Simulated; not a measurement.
**Geometry relaxation, with input and output: Zn8H3CS8F (part 1 of 4)**

System: Zn8H3CS8F (slab, 21 atoms in the cell).
Method: DFT PBE+D3(BJ), scalar-relativistic, plane waves, PAW, no spin polarisation.

The structure derives from an entry of the Crystallography Open Database. The input holds or restrains some coordinates. Forces given for the steps count only the free coordinates. It belongs to a series of runs on one base structure; here: 1 CH3F a cell, flat, over a top S site.

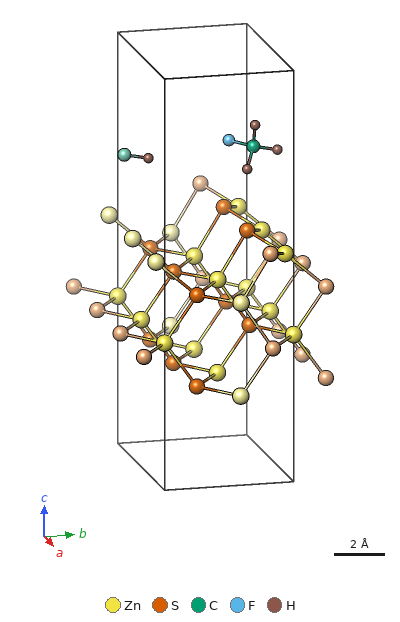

Figure 1. The starting structure (ball-and-stick view of the cell of the calculation, with the vacuum cut short, seen slightly off an axis; neighbours outside the cell are drawn fainter). An atom can appear more than once, as a periodic image.

Input:
```yaml
crystal:
  lattice:
    - [7.6016913818, 0.0, 0.0]
    - [0.0, 5.3752075245, 0.0]
    - [0.0, 0.0, 25.4542685363]
  atoms:
    - { symbol: Zn, position: [0.25, 0.5, 0.3142891334] }
    - { symbol: Zn, position: [0.75, 0.5, 0.3142891334] }
    - { symbol: S, position: [0.5, 0.25, 0.3142891334] }
    - { symbol: S, position: [0.0, 0.25, 0.3142891334] }
    - { symbol: Zn, position: [0.5, 0.0, 0.3889494146] }
    - { symbol: Zn, position: [0.0, 0.0, 0.3889494146] }
    - { symbol: S, position: [0.75, 0.75, 0.3889494146] }
    - { symbol: S, position: [0.25, 0.75, 0.3889494146] }
    - { symbol: Zn, position: [0.75, 0.5025264318, 0.4668921098] }
    - { symbol: Zn, position: [0.25, 0.5025264318, 0.4668921098] }
    - { symbol: S, position: [0.0, 0.2521497376, 0.4641082745] }
    - { symbol: S, position: [0.5, 0.2521497376, 0.4641082745] }
    - { symbol: Zn, position: [0.0, -0.0659967009, 0.5228544001] }
    - { symbol: Zn, position: [0.5, -0.0659967009, 0.5228544001] }
    - { symbol: S, position: [0.25, 0.7308736295, 0.544373031] }
    - { symbol: S, position: [0.75, 0.7308736295, 0.544373031] }
    - { symbol: C, position: [0.6582440537, 0.8119412231, 0.6741940862] }
    - { symbol: F, position: [0.5029302153, 0.6784629396, 0.6741940862] }
    - { symbol: H, position: [0.75, 0.7308736295, 0.6449455537] }
    - { symbol: H, position: [0.6306700943, 1.0085703113, 0.6638264734] }
    - { symbol: H, position: [0.7187636418, 0.8035547593, 0.7138141601] }
basis:
  ecutwfc: 420
kpoints:
  mp_grid: { grid: [2, 3, 1] }
hamiltonian:
  xc: pbe
  dispersion: d3bj
scf:
  occupations: { method: gaussian, width: 0.05 }
output:
  forces: true
  eigenvalues: true
  write_density: true
  write_potential: true
  elf: true
  volumetric_format: npy
relax:
  adjacent_minimum: "off"
  f_tol: 0.04
  max_steps: 100
  constraints: [{ sites: [0, 1, 2, 3, 4, 5, 6, 7] }]
efield:
  axis: 3
  dipole_correction: true
  ramp_width: 0.04
```

Run on 4 threads of Intel Xeon (Granite Rapids), 192 GiB of memory available, shared host.

Launched with:
```bash
dft run input.yaml --threads 4 --pin off --max-ram 10240MiB --backend cpu --events-out ev --progress --plain --runs-dir out
```

The program's output:
```
Engine: dft, x86_64-unknown-linux-gnu
Pseudopotentials: kind: paw
Pseudopotential: Zn, paw, valence charge 12, recommended cutoff 420 eV (normal), Zn.paw
Pseudopotential: S, paw, valence charge 6, recommended cutoff 420 eV (normal), S.paw
Pseudopotential: C, paw, valence charge 4, recommended cutoff 420 eV (normal), C.paw
Pseudopotential: F, paw, valence charge 7, recommended cutoff 420 eV (normal), F.paw
Pseudopotential: H, paw, valence charge 1, recommended cutoff 420 eV (normal), H.paw
Functional definition: PBE
  parameter kappa = 0.804
  parameter beta = 0.06672455060314922
  exchange = pbe_x(kappa = kappa, mu = beta*pi^2/3)
  correlation = pbe_c(beta = beta)
Crystal: 21 atoms, lattice volume = 1040.078 Å³
Basis set: ecut = 420 eV, 20285 PW (Γ), exchange–correlation on 108×72×360 points (8 copies of the dense FFT grid, shifted against one another)
Bands: 100, of which v1, the nominal top of the filled ones, is band 79 counted from 1 (78 counted from 0)
Symmetry: 1 space group operations
Space group: P1 (ITA 1), of the structure as read, at distance tolerance 1.0e-4 Å
k-points: 4 of 6 (time reversal used)
Non-local potential: Zn, projectors of the file, l = 0: 2, l = 1: 2, l = 2: 3, l = 3: 1
Non-local potential: S, projectors of the file, l = 0: 2, l = 1: 2, l = 2: 2
Non-local potential: C, projectors of the file, l = 0: 2, l = 1: 2, l = 2: 1
Non-local potential: F, projectors of the file, l = 0: 2, l = 1: 2, l = 2: 1
Non-local potential: H, projectors of the file, l = 0: 2, l = 1: 1
PAW form: soft (Blöchl's): semilocal exchange-correlation on the pseudo side does not see the compensation charge
PAW one-centre angular grid: Zn, 590 points (default); XC on 64 Gauss nodes
PAW one-centre angular grid: S, 110 points (default); XC on 64 Gauss nodes
PAW one-centre angular grid: C, 110 points (default); XC on 64 Gauss nodes
PAW one-centre angular grid: F, 110 points (default); XC on 64 Gauss nodes
PAW one-centre angular grid: H, 110 points (default); XC on 64 Gauss nodes
Initial density: superposition of atomic densities (neutral atoms: chi_scale 0, normalization atom), corrected by the library's trained network
Initial wavefunctions: pseudopotential atomic-orbital guess
Functional: x = pbe(κ = 0.804, μ = 0.2195149727645171), c = pbe(β = 0.06672455060314922)
SCF iter   1: F=—  HF=-34889.370986 eV  |F-HF|=—  |Δ(HF+E_count)|=         —  Δρ=1.79e-3  dr2=1.11e-1  ethr=1.77e-3  p=-0.056 e·Å  D=-9.78e-3 V/Å  ΔV_dip=0.25 eV  dr2_dipole=1.43e-2  V_vac-E_F(+/−)=4.72/4.47 eV  ⟨swp⟩=8.0  Hψ=1927  notcnv=0  defer=26
efield: sawtooth ramp at fractional position 0.9941 (placed from the atoms, in the widest stretch of the axis that holds none; the zero of the levels goes with the place), width 0.0400; the density the first Hamiltonian is built on has a dipole p = -0.056 e·Å; the dipole correction subtracts the counter field D = -9.78e-3 V/Å, which shifts the + side's vacuum level by +0.25 eV against the − side's; the planar-averaged density in the ramp window peaks in size at 6.3e-6 e/Å³
preconditioner: auto → Resta (q_TF=auto, 1.993 Å⁻¹)  ε∞=2.9  [insulator: Δε(μ)=1.825 eV  Ē_g=10.506 eV  σ=0.050 eV  W_gap=1.00  n_scr=134 (ndim 8)  ℏωp=14.4 eV  f_vac=0.614  D(μ)=0.00/eV (n_scr^D=0)  ε∞_Penn≈2.9  vacuum switching on, ρ_ref=8.0e-3 e/Å³]
SCF iter   2: F=—  HF=-34889.352038 eV  |F-HF|=—  |Δ(HF+E_count)|=   1.89e-2  Δρ=1.00e-3  dr2=1.16e-2  ethr=7.05e-5  p=-0.131 e·Å  D=-2.28e-2 V/Å  ΔV_dip=0.58 eV  dr2_dipole=6.84e-5  V_vac-E_F(+/−)=5.01/4.43 eV  ⟨swp⟩=3.0  Hψ=808  notcnv=0  defer=63
SCF iter   3: F=—  HF=-34889.350914 eV  |F-HF|=—  |Δ(HF+E_count)|=   1.12e-3  Δρ=3.74e-4  dr2=2.75e-3  ethr=7.37e-6  p=-0.125 e·Å  D=-2.17e-2 V/Å  ΔV_dip=0.55 eV  dr2_dipole=1.56e-4  V_vac-E_F(+/−)=5.00/4.45 eV  ⟨swp⟩=2.0  Hψ=651  notcnv=0  defer=63
SCF iter   4: F=—  HF=-34889.351274 eV  |F-HF|=—  |Δ(HF+E_count)|=   3.60e-4  Δρ=2.17e-4  dr2=6.03e-4  ethr=1.74e-6  p=-0.134 e·Å  D=-2.33e-2 V/Å  ΔV_dip=0.59 eV  dr2_dipole=2.40e-8  V_vac-E_F(+/−)=5.03/4.44 eV  ⟨swp⟩=2.0  Hψ=616  notcnv=0  defer=63
SCF iter   5: F=—  HF=-34889.351227 eV  |F-HF|=—  |Δ(HF+E_count)|=   4.66e-5  Δρ=7.45e-5  dr2=6.12e-5  ethr=3.81e-7  p=-0.136 e·Å  D=-2.36e-2 V/Å  ΔV_dip=0.60 eV  dr2_dipole=4.29e-7  V_vac-E_F(+/−)=5.04/4.44 eV  ⟨swp⟩=2.0  Hψ=680  notcnv=0  defer=63
SCF iter   6: F=-34889.351225 eV  HF=-34889.351224 eV  |F-HF|=1.51e-6  |Δ(HF+E_count)|=   3.52e-6  Δρ=2.65e-5  dr2=7.13e-6  ethr=2.53e-8  p=-0.136 e·Å  D=-2.36e-2 V/Å  ΔV_dip=0.60 eV  dr2_dipole=1.19e-7  V_vac-E_F(+/−)=5.04/4.44 eV  ⟨swp⟩=26.5  Hψ=4922  notcnv=0
SCF 1 converged in 6 iterations: F = -34889.351225 eV  dr2 = 7.13e-6
  greatest PAW one-centre occupation: 0.985 electrons in one spin orbital (limit 2), on the Zn atom at site 12 (counted from 0), in its partial waves of l = 2
relax step   1: F+E_penalty+E_count = -34889.35122531 eV  Δ(F+E_penalty+E_count) = +0.000e0 eV  max|allowed force component| = 7.718e-1 eV/Å  Δτ_max = 0.0000 Å  (6 SCF iters, dr2 threshold 4.00e-5 eV, accepted)
Initial density: handed on by an earlier stage of this run
Initial wavefunctions: those handed on with the density
iter 1 solved again at ethr=1.66e-4 eV; its pass at ethr=3.10e-3 eV (dr2=2.62e-1 eV) is discarded
SCF iter   1: F=—  HF=-34889.423657 eV  |F-HF|=—  |Δ(HF+E_count)|=         —  Δρ=8.16e-3  dr2=2.63e-1  ethr=1.66e-4  p=-0.136 e·Å  D=-2.36e-2 V/Å  ΔV_dip=0.60 eV  dr2_dipole=6.46e-5  V_vac-E_F(+/−)=5.04/4.44 eV  ⟨swp⟩=1.0  Hψ=1709  notcnv=0  defer=62
efield: sawtooth ramp at fractional position 0.9941 (handed on by an earlier solve), width 0.0400; the density the first Hamiltonian is built on has a dipole p = -0.136 e·Å; the dipole correction subtracts the counter field D = -2.36e-2 V/Å, which shifts the + side's vacuum level by +0.60 eV against the − side's; the planar-averaged density in the ramp window peaks in size at 3.2e-6 e/Å³
preconditioner: auto → Resta (q_TF=auto, 1.993 Å⁻¹)  ε∞=2.9  [insulator: Δε(μ)=1.859 eV  Ē_g=10.514 eV  σ=0.050 eV  W_gap=1.00  n_scr=134 (ndim 8)  ℏωp=14.4 eV  f_vac=0.613  D(μ)=0.00/eV (n_scr^D=0)  ε∞_Penn≈2.9  vacuum switching on, ρ_ref=8.0e-3 e/Å³]
SCF iter   2: F=—  HF=-34889.390753 eV  |F-HF|=—  |Δ(HF+E_count)|=   3.29e-2  Δρ=3.97e-3  dr2=5.84e-2  ethr=1.66e-4  p=-0.148 e·Å  D=-2.57e-2 V/Å  ΔV_dip=0.65 eV  dr2_dipole=1.18e-5  V_vac-E_F(+/−)=5.09/4.44 eV  ⟨swp⟩=2.0  Hψ=570  notcnv=0  defer=62
SCF iter   3: F=—  HF=-34889.386750 eV  |F-HF|=—  |Δ(HF+E_count)|=   4.00e-3  Δρ=3.16e-4  dr2=7.60e-4  ethr=3.70e-5  p=-0.127 e·Å  D=-2.20e-2 V/Å  ΔV_dip=0.56 eV  dr2_dipole=7.21e-7  V_vac-E_F(+/−)=5.01/4.45 eV  ⟨swp⟩=2.0  Hψ=570  notcnv=0  defer=62
SCF iter   4: F=—  HF=-34889.386933 eV  |F-HF|=—  |Δ(HF+E_count)|=   1.83e-4  Δρ=2.00e-4  dr2=3.32e-4  ethr=4.81e-7  p=-0.120 e·Å  D=-2.08e-2 V/Å  ΔV_dip=0.53 eV  dr2_dipole=2.24e-6  V_vac-E_F(+/−)=4.97/4.44 eV  ⟨swp⟩=2.0  Hψ=654  notcnv=0  defer=62
SCF iter   5: F=-34889.386836 eV  HF=-34889.386839 eV  |F-HF|=3.11e-6  |Δ(HF+E_count)|=   9.40e-5  Δρ=4.45e-5  dr2=1.34e-5  ethr=2.36e-8  p=-0.118 e·Å  D=-2.05e-2 V/Å  ΔV_dip=0.52 eV  dr2_dipole=2.09e-9  V_vac-E_F(+/−)=4.96/4.44 eV  ⟨swp⟩=19.8  Hψ=4180  notcnv=0
SCF 2 converged in 5 iterations: F = -34889.386836 eV  dr2 = 1.34e-5
relax step   2: F+E_penalty+E_count = -34889.38683562 eV  Δ(F+E_penalty+E_count) = -3.561e-2 eV  max|allowed force component| = 3.928e-1 eV/Å  Δτ_max = 0.1907 Å  (5 SCF iters, dr2 threshold 3.72e-5 eV, accepted)
[... from here on the SCF iterations and repeated set-up lines of each step are left out, up to the last step ...]
SCF 3 converged in 6 iterations: F = -34889.394668 eV  dr2 = 8.13e-7
relax step   3: F+E_penalty+E_count = -34889.39466823 eV  Δ(F+E_penalty+E_count) = -7.833e-3 eV  max|allowed force component| = 1.465e-1 eV/Å  Δτ_max = 0.1055 Å  (6 SCF iters, dr2 threshold 9.64e-6 eV, accepted)
SCF 4 converged in 5 iterations: F = -34889.397973 eV  dr2 = 1.85e-6
relax step   4: F+E_penalty+E_count = -34889.39797307 eV  Δ(F+E_penalty+E_count) = -3.305e-3 eV  max|allowed force component| = 1.066e-1 eV/Å  Δτ_max = 0.0669 Å  (5 SCF iters, dr2 threshold 2.99e-6 eV, accepted)
SCF 5 converged in 5 iterations: F = -34889.398408 eV  dr2 = 9.40e-8
relax step   5: F+E_penalty+E_count = -34889.39840848 eV  Δ(F+E_penalty+E_count) = -4.354e-4 eV  max|allowed force component| = 1.015e-1 eV/Å  Δτ_max = 0.0134 Å  (5 SCF iters, accepted)
SCF 6 converged in 6 iterations: F = -34889.391312 eV  dr2 = 1.37e-6
relax step   6: F+E_penalty+E_count = -34889.39131190 eV  Δ(F+E_penalty+E_count) = +7.097e-3 eV  max|allowed force component| = 4.825e-1 eV/Å  Δτ_max = 0.1987 Å  (6 SCF iters, dr2 threshold 5.46e-6 eV, rejected (line search))
SCF 7 converged in 8 iterations: F = -34889.401614 eV  dr2 = 1.87e-8
relax step   7: F+E_penalty+E_count = -34889.40161387 eV  Δ(F+E_penalty+E_count) = -3.205e-3 eV  max|allowed force component| = 2.784e-2 eV/Å  Δτ_max = 0.0993 Å  (8 SCF iters, accepted)
SCF 8 converged in 8 iterations: F = -34889.402422 eV  dr2 = 8.39e-9
relax step   8: F+E_penalty+E_count = -34889.40242172 eV  Δ(F+E_penalty+E_count) = -8.078e-4 eV  max|allowed force component| = 1.328e-1 eV/Å  Δτ_max = 0.0976 Å  (8 SCF iters, accepted)
SCF 9 converged in 7 iterations: F = -34889.403840 eV  dr2 = 1.39e-8
relax step   9: F+E_penalty+E_count = -34889.40384038 eV  Δ(F+E_penalty+E_count) = -1.419e-3 eV  max|allowed force component| = 6.489e-2 eV/Å  Δτ_max = 0.0458 Å  (7 SCF iters, accepted)
SCF 10 converged in 7 iterations: F = -34889.405213 eV  dr2 = 2.73e-8
relax step  10: F+E_penalty+E_count = -34889.40521303 eV  Δ(F+E_penalty+E_count) = -1.373e-3 eV  max|allowed force component| = 1.001e-1 eV/Å  Δτ_max = 0.1212 Å  (7 SCF iters, accepted)
SCF 11 converged in 6 iterations: F = -34889.405793 eV  dr2 = 7.64e-7
relax step  11: F+E_penalty+E_count = -34889.40579252 eV  Δ(F+E_penalty+E_count) = -5.795e-4 eV  max|allowed force component| = 1.587e-1 eV/Å  Δτ_max = 0.1128 Å  (6 SCF iters, dr2 threshold 2.39e-6 eV, accepted)
SCF 12 converged in 4 iterations: F = -34889.407410 eV  dr2 = 1.06e-5
relax step  12: F+E_penalty+E_count = -34889.40740983 eV  Δ(F+E_penalty+E_count) = -1.617e-3 eV  max|allowed force component| = 7.003e-2 eV/Å  Δτ_max = 0.0418 Å  (4 SCF iters, dr2 threshold 2.52e-5 eV, accepted)
SCF 13 converged in 7 iterations: F = -34889.408280 eV  dr2 = 1.77e-8
relax step  13: F+E_penalty+E_count = -34889.40827976 eV  Δ(F+E_penalty+E_count) = -8.699e-4 eV  max|allowed force component| = 3.142e-2 eV/Å  Δτ_max = 0.0536 Å  (7 SCF iters, accepted)
SCF 14 converged in 8 iterations: F = -34889.408543 eV  dr2 = 1.47e-8
relax step  14: F+E_penalty+E_count = -34889.40854255 eV  Δ(F+E_penalty+E_count) = -2.628e-4 eV  max|allowed force component| = 2.318e-1 eV/Å  Δτ_max = 0.1976 Å  (8 SCF iters, accepted)
SCF 15 converged in 3 iterations: F = -34889.410450 eV  dr2 = 1.07e-5
relax step  15: F+E_penalty+E_count = -34889.41044954 eV  Δ(F+E_penalty+E_count) = -1.907e-3 eV  max|allowed force component| = 6.494e-2 eV/Å  Δτ_max = 0.0116 Å  (3 SCF iters, dr2 threshold 1.08e-5 eV, accepted)
SCF 16 converged in 7 iterations: F = -34889.411737 eV  dr2 = 5.71e-8
relax step  16: F+E_penalty+E_count = -34889.41173700 eV  Δ(F+E_penalty+E_count) = -1.287e-3 eV  max|allowed force component| = 3.381e-2 eV/Å  Δτ_max = 0.0905 Å  (7 SCF iters, accepted)
SCF 17 converged in 8 iterations: F = -34889.413894 eV  dr2 = 2.21e-8
relax step  17: F+E_penalty+E_count = -34889.41389423 eV  Δ(F+E_penalty+E_count) = -2.157e-3 eV  max|allowed force component| = 1.547e-1 eV/Å  Δτ_max = 0.1951 Å  (8 SCF iters, accepted)
SCF 18 converged in 8 iterations: F = -34889.414790 eV  dr2 = 1.90e-8
relax step  18: F+E_penalty+E_count = -34889.41479035 eV  Δ(F+E_penalty+E_count) = -8.961e-4 eV  max|allowed force component| = 3.049e-1 eV/Å  Δτ_max = 0.1811 Å  (8 SCF iters, dr2 threshold 6.49e-6 eV, accepted)
SCF 19 converged in 5 iterations: F = -34889.417803 eV  dr2 = 1.15e-6
relax step  19: F+E_penalty+E_count = -34889.41780252 eV  Δ(F+E_penalty+E_count) = -3.012e-3 eV  max|allowed force component| = 1.527e-1 eV/Å  Δτ_max = 0.0637 Å  (5 SCF iters, dr2 threshold 9.30e-5 eV, accepted)
SCF 20 converged in 6 iterations: F = -34889.420978 eV  dr2 = 5.53e-7
relax step  20: F+E_penalty+E_count = -34889.42097751 eV  Δ(F+E_penalty+E_count) = -3.175e-3 eV  max|allowed force component| = 7.374e-2 eV/Å  Δτ_max = 0.1308 Å  (6 SCF iters, dr2 threshold 5.85e-6 eV, accepted)
SCF 21 converged in 8 iterations: F = -34889.425250 eV  dr2 = 2.82e-8
relax step  21: F+E_penalty+E_count = -34889.42524978 eV  Δ(F+E_penalty+E_count) = -4.272e-3 eV  max|allowed force component| = 8.462e-2 eV/Å  Δτ_max = 0.1971 Å  (8 SCF iters, accepted)
SCF 22 converged in 8 iterations: F = -34889.428843 eV  dr2 = 2.84e-8
relax step  22: F+E_penalty+E_count = -34889.42884320 eV  Δ(F+E_penalty+E_count) = -3.593e-3 eV  max|allowed force component| = 1.554e-1 eV/Å  Δτ_max = 0.1940 Å  (8 SCF iters, dr2 threshold 1.67e-6 eV, accepted)
SCF 23 converged in 6 iterations: F = -34889.431083 eV  dr2 = 1.23e-6
relax step  23: F+E_penalty+E_count = -34889.43108262 eV  Δ(F+E_penalty+E_count) = -2.239e-3 eV  max|allowed force component| = 2.698e-1 eV/Å  Δτ_max = 0.1945 Å  (6 SCF iters, dr2 threshold 2.41e-5 eV, accepted)
SCF 24 converged in 5 iterations: F = -34889.433986 eV  dr2 = 2.78e-6
relax step  24: F+E_penalty+E_count = -34889.43398576 eV  Δ(F+E_penalty+E_count) = -2.903e-3 eV  max|allowed force component| = 1.967e-1 eV/Å  Δτ_max = 0.0749 Å  (5 SCF iters, dr2 threshold 7.28e-5 eV, accepted)
SCF 25 converged in 6 iterations: F = -34889.439439 eV  dr2 = 1.66e-6
relax step  25: F+E_penalty+E_count = -34889.43943851 eV  Δ(F+E_penalty+E_count) = -5.453e-3 eV  max|allowed force component| = 7.165e-2 eV/Å  Δτ_max = 0.1844 Å  (6 SCF iters, dr2 threshold 2.06e-5 eV, accepted)
iter 1 solved again at ethr=3.98e-4 eV; its pass at ethr=3.10e-3 eV (dr2=6.29e-1 eV) is discarded
SCF iter   1: F=—  HF=-34889.549628 eV  |F-HF|=—  |Δ(HF+E_count)|=         —  Δρ=1.40e-2  dr2=6.41e-1  ethr=3.98e-4  p=-0.111 e·Å  D=-1.93e-2 V/Å  ΔV_dip=0.49 eV  dr2_dipole=2.46e-5  V_vac-E_F(+/−)=4.93/4.44 eV  ⟨swp⟩=1.8  Hψ=1475  notcnv=0  defer=54
efield: sawtooth ramp at fractional position 0.9941 (handed on by an earlier solve), width 0.0400; the density the first Hamiltonian is built on has a dipole p = -0.111 e·Å; the dipole correction subtracts the counter field D = -1.93e-2 V/Å, which shifts the + side's vacuum level by +0.49 eV against the − side's; the planar-averaged density in the ramp window peaks in size at 3.4e-6 e/Å³
preconditioner: auto → Resta (q_TF=auto, 1.993 Å⁻¹)  ε∞=2.9  [insulator: Δε(μ)=1.853 eV  Ē_g=10.520 eV  σ=0.050 eV  W_gap=1.00  n_scr=134 (ndim 8)  ℏωp=14.4 eV  f_vac=0.614  D(μ)=0.00/eV (n_scr^D=0)  ε∞_Penn≈2.9  vacuum switching on, ρ_ref=8.0e-3 e/Å³]
SCF iter   2: F=—  HF=-34889.445891 eV  |F-HF|=—  |Δ(HF+E_count)|=   1.04e-1  Δρ=6.33e-3  dr2=1.17e-1  ethr=3.98e-4  p=-0.104 e·Å  D=-1.81e-2 V/Å  ΔV_dip=0.46 eV  dr2_dipole=3.21e-8  V_vac-E_F(+/−)=4.91/4.44 eV  ⟨swp⟩=2.0  Hψ=606  notcnv=0  defer=54
SCF iter   3: F=—  HF=-34889.446096 eV  |F-HF|=—  |Δ(HF+E_count)|=   2.05e-4  Δρ=1.67e-3  dr2=1.33e-2  ethr=7.40e-5  p=-0.104 e·Å  D=-1.81e-2 V/Å  ΔV_dip=0.46 eV  dr2_dipole=2.06e-6  V_vac-E_F(+/−)=4.90/4.44 eV  ⟨swp⟩=2.0  Hψ=612  notcnv=0  defer=56
SCF iter   4: F=—  HF=-34889.444080 eV  |F-HF|=—  |Δ(HF+E_count)|=   2.02e-3  Δρ=4.47e-4  dr2=8.72e-4  ethr=8.40e-6  p=-0.104 e·Å  D=-1.81e-2 V/Å  ΔV_dip=0.46 eV  dr2_dipole=1.43e-8  V_vac-E_F(+/−)=4.90/4.44 eV  ⟨swp⟩=2.0  Hψ=744  notcnv=0  defer=59
SCF iter   5: F=—  HF=-34889.444064 eV  |F-HF|=—  |Δ(HF+E_count)|=   1.63e-5  Δρ=9.36e-5  dr2=5.91e-5  ethr=5.52e-7  p=-0.104 e·Å  D=-1.81e-2 V/Å  ΔV_dip=0.46 eV  dr2_dipole=3.56e-8  V_vac-E_F(+/−)=4.90/4.44 eV  ⟨swp⟩=2.0  Hψ=649  notcnv=0  defer=59
SCF iter   6: F=—  HF=-34889.444293 eV  |F-HF|=—  |Δ(HF+E_count)|=   2.29e-4  Δρ=1.48e-5  dr2=1.98e-6  ethr=3.74e-8  p=-0.104 e·Å  D=-1.81e-2 V/Å  ΔV_dip=0.46 eV  dr2_dipole=3.32e-8  V_vac-E_F(+/−)=4.90/4.44 eV  ⟨swp⟩=2.2  Hψ=620  notcnv=0  defer=59
SCF iter   7: F=—  HF=-34889.444294 eV  |F-HF|=—  |Δ(HF+E_count)|=   1.50e-6  Δρ=1.27e-5  dr2=1.18e-6  ethr=1.25e-9  p=-0.104 e·Å  D=-1.81e-2 V/Å  ΔV_dip=0.46 eV  dr2_dipole=7.66e-8  V_vac-E_F(+/−)=4.90/4.44 eV  ⟨swp⟩=2.0  Hψ=654  notcnv=0  defer=59
SCF iter   8: F=-34889.444294 eV  HF=-34889.444294 eV  |F-HF|=5.52e-9  |Δ(HF+E_count)|=   4.91e-7  Δρ=2.25e-6  dr2=3.53e-8  ethr=6.33e-11  p=-0.104 e·Å  D=-1.81e-2 V/Å  ΔV_dip=0.46 eV  dr2_dipole=4.66e-10  V_vac-E_F(+/−)=4.90/4.44 eV  ⟨swp⟩=17.2  Hψ=3555  notcnv=0
SCF 26 converged in 8 iterations: F = -34889.444294 eV  dr2 = 3.53e-8
relax step  26: F+E_penalty+E_count = -34889.44429372 eV  Δ(F+E_penalty+E_count) = -4.855e-3 eV  max|allowed force component| = 3.604e-2 eV/Å  Δτ_max = 0.1959 Å  (8 SCF iters, accepted)
```

The PBE+D3(BJ) relaxation behind this (21 atoms in its input) took 3.8 min (wall time) on 4 threads of Intel Xeon 6975P-C (Granite Rapids). The machine was shared, so the time is rough. The program was a development build.
